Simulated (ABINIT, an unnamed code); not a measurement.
# SnAs: heat capacity C_V against temperature, fitted and tested on a withheld row

The database entry behind the starting cell differs from later determinations by our own check (an axis about 0.7 % short against later determinations), so it need not match the best structure at ambient conditions.

System: SnAs, 1 Sn and 1 As in the cell, space group Fm-3m. Cell as run: a = 4.110, b = 4.110, c = 4.110 Å, angles 60.0, 60.0, 60.0°, 2 atoms.

Method: DFT PBE, scalar-relativistic, plane waves, PseudoDojo norm-conserving pseudopotentials (ABINIT 10.8.3). Settings shared by all rows: cutoff 38 Ha, 8×8×8 k-mesh, nonlocal form Legendre, Gaussian occupations, smearing width 0.01 Ha, 2×2×2 q-mesh, DOS mesh 13×13×13. The base run prints -0.77 GPa, mostly the error of a finite basis; the relaxation, with a smoothed and higher cutoff, had brought the cell to rest. ABINIT PseudoDojo and the unnamed code, library NC differ by 0.7 cm⁻¹ in the root mean square and by 1.1 cm⁻¹ at most, 0.8 % of the highest mode compared (acoustic modes at Γ left out; ABINIT's values are those before the sum rule); the two use different potentials, and the cell was not relaxed for the second set. These are harmonic frequencies at zero temperature: anharmonic shifts and linewidths and thermal expansion are left out. The cutoff lies under the value recommended for these files.

Harmonic thermodynamic functions per atom, summed over the density of states scaled to three modes an atom; melting is ignored.

The table, with one value held back:

```
temperature (K)  heat capacity C_V (J/mol-atom/K)
              0                              0.00
             50                             13.47
            100                             21.06
            200                             23.88
            300                             24.46
            400                                 ?
            500                             24.77
            600                             24.82
            700                             24.85
            800                             24.88
            900                             24.89
           1000                             24.90
```

Fit the rows given and predict the heat capacity C_V at temperature = 400 K.

**Law.** At high temperature the harmonic heat capacity approaches 3R as C_V = 3R (1 − Θ²/20T² + b/T⁴), a parabola in 1/T², with Θ the second-moment Debye temperature. Only rows above 0.85 × 3R are used. In symbols, C_V = c0 + c1 w + c2 w², w = 10⁴/T², with heat capacity C_V in J/mol-atom/K.

**Fit.** Least squares on 8 rows gives c0 = 24.9447, c1 = -4.4447 and c2 = 0.74349.

```
temperature (K)         w  computed     fit  computed − fit
            200      0.25     23.88  23.880           0.000
            300   0.11111     24.46  24.460           0.000
            500      0.04     24.77  24.768           0.002
            600  0.027778     24.82  24.822          -0.002
            700  0.020408     24.85  24.854          -0.004
            800  0.015625     24.88  24.875           0.005
            900  0.012346     24.89  24.890           0.000
           1000      0.01     24.90  24.900           0.000
```

The intercept, 24.94, stands against 3R = 24.94 J/(mol K). From the linear term, Θ = √(−20 × 10⁴ c1 / c0) = 189 K.

**Prediction.** At temperature = 400 K, w = 0.0625, so the law predicts 24.670 J/mol-atom/K. The computed value is 24.67 J/mol-atom/K, within one unit of its last digit of the prediction. The row lies between fitted rows, so this is an interpolation. The miss is of the size of the rounding of the printed values.

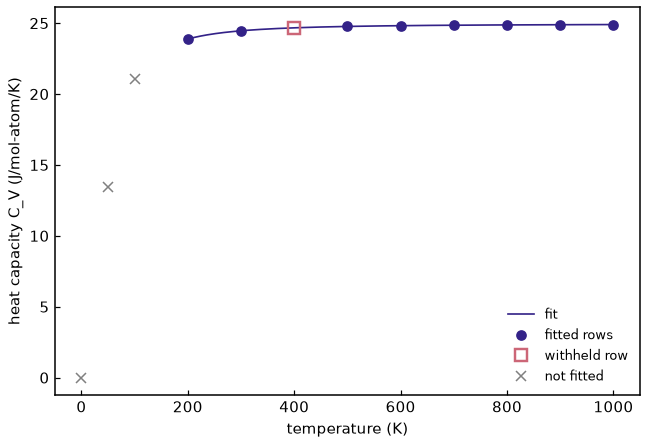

The rows, the fitted law and the withheld row.

Measured cost of this study's runs, whether or not they are used above (ABINIT, PBE, SnAs, 2 atoms, k-mesh 8×8×8, cutoff 38 Ha), on shared hosts:

| run | q-mesh | hardware | wall time |
| --- | --- | --- | --- |
| single point | – | 16 MPI ranks of Arm Neoverse V2 | 11 s |
| phonons by linear response | 2×2×2 | 16 MPI ranks of Arm Neoverse V2 | 8.2 min |
| phonon density of states | 2×2×2 | 1 thread of Arm Neoverse V2 | 0.63 s |

Each time is that of one step. Some steps read the files of earlier runs, which need not all be listed here.

[Host names and launcher messages were left out of these logs when they were recorded.]

[Logs are printed without paths, hosts, clocks, repeated set-up lines and the standing remarks that a program may print on its own settings, such as how far it seeks lower states.]

[Hosts, paths, dates, database ids (printed as entryN), source tags and the programs' standing remarks are cut or masked in the printed files.]
